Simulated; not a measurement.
# AlSiH (triplet): PBE, BLYP, r2SCAN, B97M-V, PBE0, B3LYP over vertical spin and charge gaps, def2-QZVPP

How well do these functionals follow the top wave-function level for AlSiH (triplet) over vertical spin and charge gaps?

Computed with an electronic-structure code, Gaussian basis. Level: def2-QZVPP, all electrons in the functionals.

To be run: PBE, BLYP, r2SCAN, B97M-V, PBE0, B3LYP, at charge 0, triplet; charge 0, singlet; charge 0, quintet; charge 1, doublet; charge 1, quartet.

2 further runs of the same task are left out: 2 set aside as unsound or not needed.

**1. What is computed**

The geometry is a PBE0/def2-TZVP stationary point (not a proven minimum).

3 atoms, charge 0, spin multiplicity 3.

Atoms are counted from 1 here; the program's logs count them from 0.

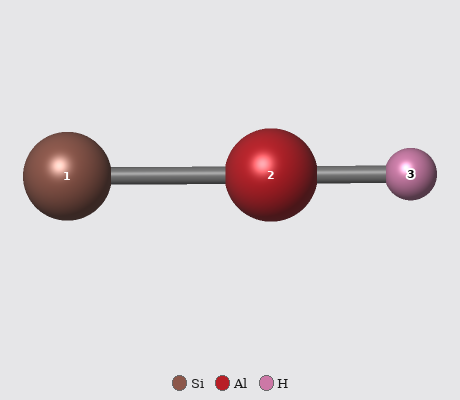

The structure; silicon brown, aluminium red, hydrogen pink; atoms are numbered from 1 in the order of the file.

No dispersion term is added; B97M-V holds VV10 nonlocal correlation. B3LYP takes the VWN-RPA correlation.

The geometry shown and the zero of energy belong to the point charge 0, triplet. The yardstick, UCCSD(T), and other wave-function levels (R restricted, U unrestricted, valence and pair active spaces) come from earlier runs.

**2. PBE, charge 0, triplet**

File in.yaml:

```yaml
crystal:
  periodic: [false, false, false]
  atoms:
    - {symbol: Si, position_ang: [0.000000, 0.000000, 2.088600]}
    - {symbol: Al, position_ang: [0.000000, 0.000000, -0.244867]}
    - {symbol: H, position_ang: [0.000000, 0.000000, -1.843733]}
basis:
  gaussian: {orbitals: "def2-QZVPP.json"}
magnetization: {spin_polarized: true, initial_magnetization: 2}
hamiltonian: {xc: {name: PBE}}
output: {orbitals: {seedname: orbitals}}
```

Command:

```sh
dft run in.yaml --threads 1 --pin off --events-out ev --progress --plain --max-ram 2393MiB
```

Output, cut to the lines that bear on the results:

```text
Functional definition: PBE
  name "PBE"
  cite "Perdew, Burke & Ernzerhof, Phys. Rev. Lett. 77, 3865 (1996) doi:10.1103/PhysRevLett.77.3865"
  parent pbe
[...]
765 factors; their error is unknown
[...]
mean field -14481.03240550 eV, -532.1681253058 hartree, gradient 6.5e-6 eV, S^2 2.008066; 0 other end points of the search recorded, 0 dependent functions left out
reference -14481.03245148 eV, -532.1681269956 hartree; 15, 13 occupied and 155, 157 virtual orbitals, 765 factors
Total energy: -14481.03245148 eV, -532.1681269956 hartree
```

It took 3.5 s on 1 thread of Arm Neoverse V2, shared host.

From the report: ⟨S²⟩ of the determinant 2.008 (pure triplet: 2.00).

**3. PBE, charge 0, singlet**

in.yaml: that of step 2 with these lines changed.

```diff
@@ -8,3 +8,3 @@
   gaussian: {orbitals: "def2-QZVPP.json"}
-magnetization: {spin_polarized: true, initial_magnetization: 2}
+magnetization: {spin_polarized: true, initial_magnetization: 0}
 hamiltonian: {xc: {name: PBE}}
```

Same command.

Output, cut to the lines that bear on the results:

```text
Functional definition: PBE
  name "PBE"
  cite "Perdew, Burke & Ernzerhof, Phys. Rev. Lett. 77, 3865 (1996) doi:10.1103/PhysRevLett.77.3865"
  parent pbe
[...]
765 factors; their error is unknown
[...]
mean field -14480.84538182 eV, -532.1612523125 hartree, gradient 1.4e-5 eV, S^2 1.010919; 9 other end points of the search recorded, 0 dependent functions left out
reference -14480.84542490 eV, -532.1612538956 hartree; 14, 14 occupied and 156, 156 virtual orbitals, 765 factors
Total energy: -14480.84542490 eV, -532.1612538956 hartree
```

It took 28 s on 1 thread of Arm Neoverse V2, shared host; peak memory 0.37 GiB.

From the report: ⟨S²⟩ of the determinant 1.011 (pure singlet: 0.00). The determinant is far from a pure spin state, so its energy mixes those of several spin states (harmless only where they are near-degenerate, as at dissociation).

From charge 0, triplet: +4.3 kcal/mol.

**4. PBE, charge 0, quintet**

in.yaml: that of step 3 with these lines changed.

```diff
@@ -8,3 +8,3 @@
   gaussian: {orbitals: "def2-QZVPP.json"}
-magnetization: {spin_polarized: true, initial_magnetization: 0}
+magnetization: {spin_polarized: true, initial_magnetization: 4}
 hamiltonian: {xc: {name: PBE}}
```

Launched as before.

Output, cut to the lines that bear on the results:

```text
Functional definition: PBE
  name "PBE"
  cite "Perdew, Burke & Ernzerhof, Phys. Rev. Lett. 77, 3865 (1996) doi:10.1103/PhysRevLett.77.3865"
  parent pbe
[...]
765 factors; their error is unknown
[...]
mean field -14478.11439002 eV, -532.0608902148 hartree, gradient 2.6e-5 eV, S^2 6.003193; 6 other end points of the search recorded, 0 dependent functions left out
reference -14478.11443736 eV, -532.0608919546 hartree; 16, 12 occupied and 154, 158 virtual orbitals, 765 factors
Total energy: -14478.11443736 eV, -532.0608919546 hartree
```

Wall time 15 s (1 thread of Arm Neoverse V2, shared host); peak memory 0.3 GiB.

From the report: ⟨S²⟩ of the determinant 6.003 (pure quintet: 6.00).

From charge 0, triplet: +67.3 kcal/mol.

**5. PBE, charge 1, doublet**

in.yaml: that of step 4 with these lines changed.

```diff
@@ -8,3 +8,4 @@
   gaussian: {orbitals: "def2-QZVPP.json"}
-magnetization: {spin_polarized: true, initial_magnetization: 4}
+total_charge: 1
+magnetization: {spin_polarized: true, initial_magnetization: 1}
 hamiltonian: {xc: {name: PBE}}
```

The command is unchanged.

Output, cut to the lines that bear on the results:

```text
Functional definition: PBE
  name "PBE"
  cite "Perdew, Burke & Ernzerhof, Phys. Rev. Lett. 77, 3865 (1996) doi:10.1103/PhysRevLett.77.3865"
  parent pbe
[...]
765 factors; their error is unknown
[...]
mean field -14473.19039441 eV, -531.8799367137 hartree, gradient 7.8e-6 eV, S^2 0.809053; 12 other end points of the search recorded, 0 dependent functions left out
reference -14473.19043887 eV, -531.8799383477 hartree; 14, 13 occupied and 156, 157 virtual orbitals, 765 factors
Total energy: -14473.19043887 eV, -531.8799383477 hartree
```

Run time: 23 s. Hardware: 1 thread of Arm Neoverse V2, shared host; peak memory 0.36 GiB.

From the report: ⟨S²⟩ of the determinant 0.809 (pure doublet: 0.75).

From charge 0, triplet: +180.8 kcal/mol.

**6. PBE, charge 1, quartet**

in.yaml: that of step 5 with these lines changed.

```diff
@@ -9,3 +9,3 @@
 total_charge: 1
-magnetization: {spin_polarized: true, initial_magnetization: 1}
+magnetization: {spin_polarized: true, initial_magnetization: 3}
 hamiltonian: {xc: {name: PBE}}
```

The command is unchanged.

Output, cut to the lines that bear on the results:

```text
Functional definition: PBE
  name "PBE"
  cite "Perdew, Burke & Ernzerhof, Phys. Rev. Lett. 77, 3865 (1996) doi:10.1103/PhysRevLett.77.3865"
  parent pbe
[...]
765 factors; their error is unknown
[...]
mean field -14472.71036764 eV, -531.8622960554 hartree, gradient 2.2e-5 eV, S^2 3.751411; 0 other end points of the search recorded, 0 dependent functions left out
reference -14472.71041529 eV, -531.8622978064 hartree; 15, 12 occupied and 155, 158 virtual orbitals, 765 factors
Total energy: -14472.71041529 eV, -531.8622978064 hartree
```

Run time: 3.2 s. Hardware: 1 thread of Arm Neoverse V2, shared host.

From the report: ⟨S²⟩ of the determinant 3.751 (pure quartet: 3.75).

From charge 0, triplet: +191.9 kcal/mol.

**7. BLYP, charge 0, triplet**

in.yaml: that of step 6 with these lines changed.

```diff
@@ -8,5 +8,3 @@
   gaussian: {orbitals: "def2-QZVPP.json"}
-total_charge: 1
-magnetization: {spin_polarized: true, initial_magnetization: 3}
-hamiltonian: {xc: {name: PBE}}
-output: {orbitals: {seedname: orbitals}}
+magnetization: {spin_polarized: true, initial_magnetization: 2}
+hamiltonian: {xc: {name: BLYP}}
```

The command is unchanged.

Output, cut to the lines that bear on the results:

```text
Functional definition: BLYP
  name "BLYP"
  cite "Becke, Phys. Rev. A 38, 3098 (1988) doi:10.1103/PhysRevA.38.3098"
  cite "Lee, Yang & Parr, Phys. Rev. B 37, 785 (1988) doi:10.1103/PhysRevB.37.785"
[...]
765 factors; their error is unknown
[...]
mean field -14488.95766169 eV, -532.4593730988 hartree, gradient 4.3e-5 eV, S^2 2.004839; 0 other end points of the search recorded, 0 dependent functions left out
reference -14488.95794286 eV, -532.4593834316 hartree; 15, 13 occupied and 155, 157 virtual orbitals, 765 factors
Total energy: -14488.95794286 eV, -532.4593834316 hartree
```

Wall time 3.9 s (1 thread of Arm Neoverse V2, shared host).

From the report: ⟨S²⟩ of the determinant 2.005 (pure triplet: 2.00).

**8. BLYP, charge 0, singlet**

in.yaml: that of step 7 with these lines changed.

```diff
@@ -8,3 +8,3 @@
   gaussian: {orbitals: "def2-QZVPP.json"}
-magnetization: {spin_polarized: true, initial_magnetization: 2}
+magnetization: {spin_polarized: true, initial_magnetization: 0}
 hamiltonian: {xc: {name: BLYP}}
```

Same command.

Output, cut to the lines that bear on the results:

```text
Functional definition: BLYP
  name "BLYP"
  cite "Becke, Phys. Rev. A 38, 3098 (1988) doi:10.1103/PhysRevA.38.3098"
  cite "Lee, Yang & Parr, Phys. Rev. B 37, 785 (1988) doi:10.1103/PhysRevB.37.785"
[...]
765 factors; their error is unknown
[...]
mean field -14488.83266582 eV, -532.4547795852 hartree, gradient 6.1e-6 eV, S^2 1.007623; 9 other end points of the search recorded, 0 dependent functions left out
reference -14488.83294458 eV, -532.4547898295 hartree; 14, 14 occupied and 156, 156 virtual orbitals, 765 factors
Total energy: -14488.83294458 eV, -532.4547898295 hartree
```

Run time: 24 s. Hardware: 1 thread of Arm Neoverse V2, shared host; peak memory 0.34 GiB.

From the report: ⟨S²⟩ of the determinant 1.008 (pure singlet: 0.00). The determinant is far from a pure spin state, so its energy mixes those of several spin states (harmless only where they are near-degenerate, as at dissociation).

From charge 0, triplet: +2.9 kcal/mol.

**9. BLYP, charge 0, quintet**

in.yaml: that of step 8 with these lines changed.

```diff
@@ -8,3 +8,3 @@
   gaussian: {orbitals: "def2-QZVPP.json"}
-magnetization: {spin_polarized: true, initial_magnetization: 0}
+magnetization: {spin_polarized: true, initial_magnetization: 4}
 hamiltonian: {xc: {name: BLYP}}
```

The command is unchanged.

Output, cut to the lines that bear on the results:

```text
Functional definition: BLYP
  name "BLYP"
  cite "Becke, Phys. Rev. A 38, 3098 (1988) doi:10.1103/PhysRevA.38.3098"
  cite "Lee, Yang & Parr, Phys. Rev. B 37, 785 (1988) doi:10.1103/PhysRevB.37.785"
[...]
765 factors; their error is unknown
[...]
mean field -14485.78943022 eV, -532.3429427400 hartree, gradient 2.1e-5 eV, S^2 6.001922; 7 other end points of the search recorded, 0 dependent functions left out
reference -14485.78970448 eV, -532.3429528188 hartree; 16, 12 occupied and 154, 158 virtual orbitals, 765 factors
Total energy: -14485.78970448 eV, -532.3429528188 hartree
```

Run time: 21 s. Hardware: 1 thread of Arm Neoverse V2, shared host; peak memory 0.33 GiB.

From the report: ⟨S²⟩ of the determinant 6.002 (pure quintet: 6.00).

From charge 0, triplet: +73.1 kcal/mol.

**10. BLYP, charge 1, doublet**

in.yaml: that of step 9 with these lines changed.

```diff
@@ -8,3 +8,4 @@
   gaussian: {orbitals: "def2-QZVPP.json"}
-magnetization: {spin_polarized: true, initial_magnetization: 4}
+total_charge: 1
+magnetization: {spin_polarized: true, initial_magnetization: 1}
 hamiltonian: {xc: {name: BLYP}}
```

Same command.

Output, cut to the lines that bear on the results:

```text
Functional definition: BLYP
  name "BLYP"
  cite "Becke, Phys. Rev. A 38, 3098 (1988) doi:10.1103/PhysRevA.38.3098"
  cite "Lee, Yang & Parr, Phys. Rev. B 37, 785 (1988) doi:10.1103/PhysRevB.37.785"
[...]
765 factors; their error is unknown
[...]
mean field -14481.41033592 eV, -532.1820139926 hartree, gradient 7.9e-7 eV, S^2 0.753354; 8 other end points of the search recorded, 0 dependent functions left out
reference -14481.41063038 eV, -532.1820248139 hartree; 14, 13 occupied and 156, 157 virtual orbitals, 765 factors
Total energy: -14481.41063038 eV, -532.1820248139 hartree
```

Run time: 20 s. Hardware: 1 thread of Arm Neoverse V2, shared host; peak memory 0.37 GiB.

From the report: ⟨S²⟩ of the determinant 0.753 (pure doublet: 0.75).

From charge 0, triplet: +174.0 kcal/mol.

**11. BLYP, charge 1, quartet**

in.yaml: that of step 10 with these lines changed.

```diff
@@ -9,3 +9,3 @@
 total_charge: 1
-magnetization: {spin_polarized: true, initial_magnetization: 1}
+magnetization: {spin_polarized: true, initial_magnetization: 3}
 hamiltonian: {xc: {name: BLYP}}
```

The command is unchanged.

Output, cut to the lines that bear on the results:

```text
Functional definition: BLYP
  name "BLYP"
  cite "Becke, Phys. Rev. A 38, 3098 (1988) doi:10.1103/PhysRevA.38.3098"
  cite "Lee, Yang & Parr, Phys. Rev. B 37, 785 (1988) doi:10.1103/PhysRevB.37.785"
[...]
765 factors; their error is unknown
[...]
mean field -14480.67811408 eV, -532.1551053362 hartree, gradient 2.6e-5 eV, S^2 3.751561; 0 other end points of the search recorded, 0 dependent functions left out
reference -14480.67840614 eV, -532.1551160693 hartree; 15, 12 occupied and 155, 158 virtual orbitals, 765 factors
Total energy: -14480.67840614 eV, -532.1551160693 hartree
```

Wall time 3.9 s (1 thread of Arm Neoverse V2, shared host).

From the report: ⟨S²⟩ of the determinant 3.752 (pure quartet: 3.75).

From charge 0, triplet: +190.9 kcal/mol.

**12. r2SCAN, charge 0, triplet**

in.yaml: that of step 11 with these lines changed.

```diff
@@ -8,4 +8,3 @@
   gaussian: {orbitals: "def2-QZVPP.json"}
-total_charge: 1
-magnetization: {spin_polarized: true, initial_magnetization: 3}
-hamiltonian: {xc: {name: BLYP}}
+magnetization: {spin_polarized: true, initial_magnetization: 2}
+hamiltonian: {xc: {name: r2SCAN}}
```

Same command.

Output, cut to the lines that bear on the results:

```text
Functional definition: r2SCAN
  name "r2SCAN"
  cite "Furness, Kaplan, Ning, Perdew & Sun, J. Phys. Chem. Lett. 11, 8208 (2020) doi:10.1021/acs.jpclett.0c02405"
  cite "Furness, Kaplan, Ning, Perdew & Sun, J. Phys. Chem. Lett. 11, 9248 (2020) doi:10.1021/acs.jpclett.0c03077"
  parent r2scan
[...]
765 factors; their error is unknown
[...]
mean field -14487.13905033 eV, -532.3925403642 hartree, gradient 3.6e-5 eV, S^2 2.020206; 0 other end points of the search recorded, 0 dependent functions left out
reference -14487.13907219 eV, -532.3925411676 hartree; 15, 13 occupied and 155, 157 virtual orbitals, 765 factors
Total energy: -14487.13907219 eV, -532.3925411676 hartree
```

Wall time 8.5 s (1 thread of Arm Neoverse V2, shared host).

From the report: ⟨S²⟩ of the determinant 2.020 (pure triplet: 2.00).

**13. r2SCAN, charge 0, singlet**

in.yaml: that of step 12 with these lines changed.

```diff
@@ -8,3 +8,3 @@
   gaussian: {orbitals: "def2-QZVPP.json"}
-magnetization: {spin_polarized: true, initial_magnetization: 2}
+magnetization: {spin_polarized: true, initial_magnetization: 0}
 hamiltonian: {xc: {name: r2SCAN}}
```

The command is unchanged.

Output, cut to the lines that bear on the results:

```text
Functional definition: r2SCAN
  name "r2SCAN"
  cite "Furness, Kaplan, Ning, Perdew & Sun, J. Phys. Chem. Lett. 11, 8208 (2020) doi:10.1021/acs.jpclett.0c02405"
  cite "Furness, Kaplan, Ning, Perdew & Sun, J. Phys. Chem. Lett. 11, 9248 (2020) doi:10.1021/acs.jpclett.0c03077"
  parent r2scan
[...]
765 factors; their error is unknown
[...]
mean field -14487.02886840 eV, -532.3884912528 hartree, gradient 2.7e-5 eV, S^2 1.023161; 9 other end points of the search recorded, 0 dependent functions left out
reference -14487.02889044 eV, -532.3884920626 hartree; 14, 14 occupied and 156, 156 virtual orbitals, 765 factors
Total energy: -14487.02889044 eV, -532.3884920626 hartree
```

Run time: 67 s. Hardware: 1 thread of Arm Neoverse V2, shared host; peak memory 0.42 GiB.

From the report: ⟨S²⟩ of the determinant 1.023 (pure singlet: 0.00). The determinant is far from a pure spin state, so its energy mixes those of several spin states (harmless only where they are near-degenerate, as at dissociation).

From charge 0, triplet: +2.5 kcal/mol.

**14. r2SCAN, charge 0, quintet**

in.yaml: that of step 13 with these lines changed.

```diff
@@ -8,3 +8,3 @@
   gaussian: {orbitals: "def2-QZVPP.json"}
-magnetization: {spin_polarized: true, initial_magnetization: 0}
+magnetization: {spin_polarized: true, initial_magnetization: 4}
 hamiltonian: {xc: {name: r2SCAN}}
```

Launched as before.

Output, cut to the lines that bear on the results:

```text
Functional definition: r2SCAN
  name "r2SCAN"
  cite "Furness, Kaplan, Ning, Perdew & Sun, J. Phys. Chem. Lett. 11, 8208 (2020) doi:10.1021/acs.jpclett.0c02405"
  cite "Furness, Kaplan, Ning, Perdew & Sun, J. Phys. Chem. Lett. 11, 9248 (2020) doi:10.1021/acs.jpclett.0c03077"
  parent r2scan
[...]
765 factors; their error is unknown
[...]
mean field -14484.39192513 eV, -532.2915853751 hartree, gradient 2.7e-5 eV, S^2 6.008403; 7 other end points of the search recorded, 0 dependent functions left out
reference -14484.39194836 eV, -532.2915862289 hartree; 16, 12 occupied and 154, 158 virtual orbitals, 765 factors
Total energy: -14484.39194836 eV, -532.2915862289 hartree
```

Run time: 31 s. Hardware: 1 thread of Arm Neoverse V2, shared host; peak memory 0.34 GiB.

From the report: ⟨S²⟩ of the determinant 6.008 (pure quintet: 6.00).

From charge 0, triplet: +63.4 kcal/mol.

**15. r2SCAN, charge 1, doublet**

in.yaml: that of step 14 with these lines changed.

```diff
@@ -8,3 +8,4 @@
   gaussian: {orbitals: "def2-QZVPP.json"}
-magnetization: {spin_polarized: true, initial_magnetization: 4}
+total_charge: 1
+magnetization: {spin_polarized: true, initial_magnetization: 1}
 hamiltonian: {xc: {name: r2SCAN}}
```

Same command.

Output, cut to the lines that bear on the results:

```text
Functional definition: r2SCAN
  name "r2SCAN"
  cite "Furness, Kaplan, Ning, Perdew & Sun, J. Phys. Chem. Lett. 11, 8208 (2020) doi:10.1021/acs.jpclett.0c02405"
  cite "Furness, Kaplan, Ning, Perdew & Sun, J. Phys. Chem. Lett. 11, 9248 (2020) doi:10.1021/acs.jpclett.0c03077"
  parent r2scan
[...]
765 factors; their error is unknown
[...]
mean field -14479.24743909 eV, -532.1025290003 hartree, gradient 1.2e-5 eV, S^2 1.195106; 11 other end points of the search recorded, 0 dependent functions left out
reference -14479.24745663 eV, -532.1025296447 hartree; 14, 13 occupied and 156, 157 virtual orbitals, 765 factors
Total energy: -14479.24745663 eV, -532.1025296447 hartree
```

Wall time 41 s (1 thread of Arm Neoverse V2, shared host); peak memory 0.39 GiB.

From the report: ⟨S²⟩ of the determinant 1.195 (pure doublet: 0.75).

From charge 0, triplet: +182.0 kcal/mol.

**16. r2SCAN, charge 1, quartet**

in.yaml: that of step 15 with these lines changed.

```diff
@@ -9,3 +9,3 @@
 total_charge: 1
-magnetization: {spin_polarized: true, initial_magnetization: 1}
+magnetization: {spin_polarized: true, initial_magnetization: 3}
 hamiltonian: {xc: {name: r2SCAN}}
```

Same command.

Output, cut to the lines that bear on the results:

```text
Functional definition: r2SCAN
  name "r2SCAN"
  cite "Furness, Kaplan, Ning, Perdew & Sun, J. Phys. Chem. Lett. 11, 8208 (2020) doi:10.1021/acs.jpclett.0c02405"
  cite "Furness, Kaplan, Ning, Perdew & Sun, J. Phys. Chem. Lett. 11, 9248 (2020) doi:10.1021/acs.jpclett.0c03077"
  parent r2scan
[...]
765 factors; their error is unknown
[...]
mean field -14478.91924551 eV, -532.0904681086 hartree, gradient 3.5e-5 eV, S^2 3.754002; 0 other end points of the search recorded, 0 dependent functions left out
reference -14478.91926375 eV, -532.0904687790 hartree; 15, 12 occupied and 155, 158 virtual orbitals, 765 factors
Total energy: -14478.91926375 eV, -532.0904687790 hartree
```

It took 8.5 s on 1 thread of Arm Neoverse V2, shared host; peak memory 0.31 GiB.

From the report: ⟨S²⟩ of the determinant 3.754 (pure quartet: 3.75).

From charge 0, triplet: +189.6 kcal/mol.

**17. B97M-V, charge 0, triplet**

in.yaml: that of step 16 with these lines changed.

```diff
@@ -8,4 +8,3 @@
   gaussian: {orbitals: "def2-QZVPP.json"}
-total_charge: 1
-magnetization: {spin_polarized: true, initial_magnetization: 3}
-hamiltonian: {xc: {name: r2SCAN}}
+magnetization: {spin_polarized: true, initial_magnetization: 2}
+hamiltonian: {xc: {name: B97M-V}}
```

Same command.

Output, cut to the lines that bear on the results:

```text
Functional definition: B97M-V
  name "B97M-V"
  cite "Mardirossian & Head-Gordon, J. Chem. Phys. 142, 074111 (2015) doi:10.1063/1.4907719"
  cite "Becke, J. Chem. Phys. 107, 8554 (1997) doi:10.1063/1.475007"
  cite "Vydrov & Van Voorhis, J. Chem. Phys. 133, 244103 (2010) doi:10.1063/1.3521275"
  # Of w^i u^j: cxij and so on, Table III.
[...]
  gx(w, u) = cx00 + cx01*u + cx02*u^2 + (cx10 + cx11*u)*w
[...]
  gos(w, u) = cos00 + cos01*u + cos03*u^3 + cos10*w + cos32*w^3*u^2
[...]
      + integral(e_c_pw_mod_opposite_spin*gos(b97_w_opposite, b97_u_opposite)) + vv10(b, c)
765 factors; their error is unknown
[...]
mean field -14485.15141120 eV, -532.3194959734 hartree, gradient 3.3e-5 eV, S^2 2.010095; 0 other end points of the search recorded, 0 dependent functions left out
reference -14485.15147731 eV, -532.3194984029 hartree; 15, 13 occupied and 155, 157 virtual orbitals, 765 factors
Total energy: -14485.15147731 eV, -532.3194984029 hartree
```

Wall time 12 s (1 thread of Arm Neoverse V2, shared host); peak memory 0.29 GiB.

From the report: ⟨S²⟩ of the determinant 2.010 (pure triplet: 2.00).

**18. B97M-V, charge 0, singlet**

in.yaml: that of step 17 with these lines changed.

```diff
@@ -8,3 +8,3 @@
   gaussian: {orbitals: "def2-QZVPP.json"}
-magnetization: {spin_polarized: true, initial_magnetization: 2}
+magnetization: {spin_polarized: true, initial_magnetization: 0}
 hamiltonian: {xc: {name: B97M-V}}
```

Launched as before.

Output, cut to the lines that bear on the results:

```text
Functional definition: B97M-V
  name "B97M-V"
  cite "Mardirossian & Head-Gordon, J. Chem. Phys. 142, 074111 (2015) doi:10.1063/1.4907719"
  cite "Becke, J. Chem. Phys. 107, 8554 (1997) doi:10.1063/1.475007"
  cite "Vydrov & Van Voorhis, J. Chem. Phys. 133, 244103 (2010) doi:10.1063/1.3521275"
  # Of w^i u^j: cxij and so on, Table III.
[...]
  gx(w, u) = cx00 + cx01*u + cx02*u^2 + (cx10 + cx11*u)*w
[...]
  gos(w, u) = cos00 + cos01*u + cos03*u^3 + cos10*w + cos32*w^3*u^2
[...]
      + integral(e_c_pw_mod_opposite_spin*gos(b97_w_opposite, b97_u_opposite)) + vv10(b, c)
765 factors; their error is unknown
[...]
mean field -14484.91443231 eV, -532.3107871599 hartree, gradient 1.4e-5 eV, S^2 1.009178; 8 other end points of the search recorded, 0 dependent functions left out
reference -14484.91449481 eV, -532.3107894565 hartree; 14, 14 occupied and 156, 156 virtual orbitals, 765 factors
Total energy: -14484.91449481 eV, -532.3107894565 hartree
```

Wall time 84 s (1 thread of Arm Neoverse V2, shared host); peak memory 0.48 GiB.

From the report: ⟨S²⟩ of the determinant 1.009 (pure singlet: 0.00). The determinant is far from a pure spin state, so its energy mixes those of several spin states (harmless only where they are near-degenerate, as at dissociation).

From charge 0, triplet: +5.5 kcal/mol.

[end of part 1 of 2]
